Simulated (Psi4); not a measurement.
**CAM-B3LYP/cc-pVDZ run of C3H6 (SMILES C=CC)**

Aim: the vertical singlet–triplet gap of C3H6 at CAM-B3LYP/cc-pVDZ, from 2 runs. 

Program for the calculation: Psi4 1.11.

2 further runs of the same task are left out: 2 set aside as unsound or not needed.

**The experiment to reproduce.**

From NIST CCCBDB, for the gas: dipole moment 0.36 D.

How close the calculation comes is told below.

### 1 The structure to begin with

The species is C3H6 (9 atoms), meant as a singlet with charge 0. SMILES: `C=CC`. Geometry: relaxed at PBE0-D4/def2-TZVP.

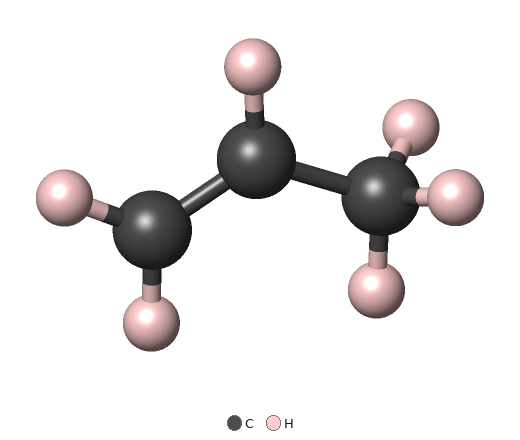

The structure, seen from a chosen angle (carbon dark grey, hydrogen pink).

### 2 Energy and forces at CAM-B3LYP/cc-pVDZ

File input.in:

```
memory 1.6 GB

molecule molecule1 {
  C     -1.129400     0.554100    -0.580200
  C      0.157600     0.266300    -0.447400
  C      0.744900    -0.543600     0.656400
  H     -1.864800     0.202700     0.137400
  H     -1.495500     1.149800    -1.408200
  H      0.857000     0.641500    -1.192300
  H      1.261600    -1.425300     0.264300
  H      1.490400     0.033400     1.212800
  H     -0.021900    -0.879100     1.357300
  symmetry c1
}

set {
  basis cc-pVDZ
  puream true
  e_convergence 1e-09
  d_convergence 1e-08
  scf_type pk
  dft_radial_points 99
  dft_spherical_points 590
}

energy_value = gradient('cam-b3lyp')
```

Launch:

```sh
$ psi4 input.in input.out -n 1
```

input.out, shortened:

```text
[...]
  Running in c1 symmetry.
[...]
  Nuclear repulsion =   70.998120861376321
[...]
  Multiplicity = 1
[...]
  Nalpha       = 12
  Nbeta        = 12
[...]
    Number of basis functions: 72
[...]
   @RKS iter   1:  -117.62508605877656   -4.39119e-01   8.28722e-03 DIIS/ADIIS
[...]
   @RKS iter  11:  -117.82965701995192   -2.20268e-12   3.96619e-09 DIIS
[...]
    Orbital Energies [Eh]
    ---------------------
    Doubly Occupied:
       1A    -10.260511     2A    -10.254170     3A    -10.246497
       4A     -0.869242     5A     -0.763047     6A     -0.624208
       7A     -0.534585     8A     -0.485826     9A     -0.477957
      10A     -0.433230    11A     -0.405310    12A     -0.314729
[...]
  @RKS Final Energy:  -117.82965701995192
   => Energetics <=
    Nuclear Repulsion Energy =             70.9981208613763215
    One-Electron Energy =                -297.3473588784536901
    Two-Electron Energy =                 121.7227762034674612
    DFT Exchange-Correlation Energy =     -13.2031952063420110
    Empirical Dispersion Energy =           0.0000000000000000
    VV10 Nonlocal Energy =                  0.0000000000000000
    Total Energy =                       -117.8296570199519238
[...]
 Multipole Moments:
 ------------------------------------------------------------------------------------
     Multipole            Electronic (a.u.)      Nuclear  (a.u.)        Total (a.u.)
 ------------------------------------------------------------------------------------
 L = 1.  Multiply by 2.5417464519 to convert [e a0] to [Debye]
 Dipole X            :         -0.4076788            0.5462822            0.1386034
 Dipole Y            :          0.6092900           -0.6666794           -0.0573894
 Dipole Z            :         -0.8390033            0.8939091            0.0549058
 Magnitude           :                                                    0.1597470
[...]
  -Total Gradient:
     Atom            X                  Y                   Z
    ------   -----------------  -----------------  -----------------
       1        0.000674458343    -0.000232729056     0.000185911363
       2       -0.000393305603     0.000637935940    -0.000892594530
       3        0.000182888725    -0.000717213099     0.000965268559
       4        0.003799603920     0.001964102934    -0.003913916152
       5        0.001853356858    -0.003282501502     0.004588582100
       6       -0.003668754027    -0.001925845622     0.003868759171
       7       -0.002550058110     0.004376088709     0.001740070636
       8       -0.003623341751    -0.002650487554    -0.002829600652
       9        0.003725394743     0.001830509219    -0.003712322158
[...]
```

Run time: 38 s. Hardware: 1 thread of Intel Xeon Platinum 8259CL at 2.50GHz (Skylake/Cascade Lake), shared host; peak memory 0.83 GiB.

### 3 The triplet, same level

File c3h6.json:

```json
{
 "schema_name": "qcschema_input",
 "schema_version": 1,
 "molecule": {
  "schema_name": "qcschema_molecule",
  "schema_version": 2,
  "symbols": ["C", "C", "C", "H", "H", "H", "H", "H", "H"],
  "geometry": [-2.13425669, 1.04709725, -1.0964191, 0.29782084, 0.50323407, -0.84546347, 1.40765699, -1.02725512, 1.24041623, -3.52396128, 0.38304749, 0.25964837, -2.82608542, 2.1728071, -2.66111233, 1.61949529, 1.21225931, -2.25312046, 2.38407848, -2.69342665, 0.49945461, 2.81644782, 0.06311685, 2.29185984, -0.041385, -1.66125824, 2.56492527],
  "molecular_charge": 0,
  "molecular_multiplicity": 3,
  "fix_symmetry": "c1"
 },
 "driver": "gradient",
 "model": {
  "method": "cam-b3lyp",
  "basis": "cc-pVDZ"
 },
 "keywords": {
  "reference": "uks",
  "puream": true,
  "e_convergence": 1e-09,
  "d_convergence": 1e-08,
  "scf_type": "pk",
  "dft_radial_points": 99,
  "dft_spherical_points": 590,
  "maxiter": 100
 }
}
```

Launch:

```sh
$ psi4 --qcschema c3h6.json -n 1 --memory 1600MB
```

stdout, shortened:

```text
[...]
  Running in c1 symmetry.
[...]
  Nuclear repulsion =   70.998120808223661
[...]
  Multiplicity = 3
[...]
  Nalpha       = 13
  Nbeta        = 11
[...]
    Number of basis functions: 72
[...]
   @UKS iter   1:  -117.44981510251756   -2.63848e-01   8.23804e-03 DIIS/ADIIS
[...]
   @UKS iter  12:  -117.66458292118814   -5.14433e-12   5.77005e-09 DIIS
[...]
   @S^2 Observed:                2.006669862E+00
[...]
  @UKS Final Energy:  -117.66458292118814
   => Energetics <=
    Nuclear Repulsion Energy =             70.9981208082236606
    One-Electron Energy =                -297.1143064186310880
    Two-Electron Energy =                 121.6964785775502804
    DFT Exchange-Correlation Energy =     -13.2448758883309932
    Empirical Dispersion Energy =           0.0000000000000000
    VV10 Nonlocal Energy =                  0.0000000000000000
    Total Energy =                       -117.6645829211881420
[...]
 Multipole Moments:
 ------------------------------------------------------------------------------------
     Multipole            Electronic (a.u.)      Nuclear  (a.u.)        Total (a.u.)
 ------------------------------------------------------------------------------------
 L = 1.  Multiply by 2.5417464519 to convert [e a0] to [Debye]
 Dipole X            :         -0.4524228            0.5462822            0.0938594
 Dipole Y            :          0.6195152           -0.6666795           -0.0471643
 Dipole Z            :         -0.8439543            0.8939091            0.0499548
 Magnitude           :                                                    0.1163165
[...]
  -Total Gradient:
     Atom            X                  Y                   Z
    ------   -----------------  -----------------  -----------------
       1        0.198790013363    -0.042181978758     0.017028236858
       2       -0.204643129160     0.045327648955    -0.020452407542
       3        0.009703325174    -0.008648786576     0.010893412370
       4        0.004648642851     0.000296915117    -0.001595049531
       5        0.003862108087    -0.002197451646     0.002466501013
       6       -0.004215396737    -0.000291434374     0.001445245372
       7       -0.005141249606     0.007665135377     0.000638375338
       8       -0.006680788266    -0.002357101807    -0.005867439761
       9        0.003676664434     0.002386926475    -0.004556722928
[...]
```

Run time: 59 s. Hardware: 1 thread of Intel Xeon Platinum 8259CL at 2.50GHz (Skylake/Cascade Lake), shared host; peak memory 0.83 GiB.

### 4 What came out

Level: CAM-B3LYP/cc-pVDZ.

| quantity | value |
| --- | --- |
| singlet: total energy | -117.82966 Eh |
| singlet: dipole moment | 0.41 D |
| singlet: HOMO energy | -8.56 eV |
| singlet: LUMO energy | 2.03 eV |
| singlet: HOMO–LUMO gap | 10.60 eV |
| singlet: largest force on an atom | 0.305 eV/Å |
| triplet: total energy | -117.66458 Eh |
| triplet: dipole moment | 0.30 D |
| triplet: HOMO energy (highest over α and β) | -4.10 eV |
| triplet: LUMO energy (lowest over α and β) | -2.46 eV |
| triplet: ⟨S²⟩ | 2.007 |
| triplet: largest force on an atom | 10.829 eV/Å |
| vertical energy of the triplet above the singlet | 4.492 eV |

At this shape the triplet lies 4.49 eV (433 kJ/mol) above the singlet. The largest force (singlet) is 0.31 eV/Å: the shape isn't a stationary point for this species at this level. At CAM-B3LYP/cc-pVDZ: Experiment gives 0.36 D for the dipole moment (NIST CCCBDB), so the computed value is 0.05 D (13 %) too high.
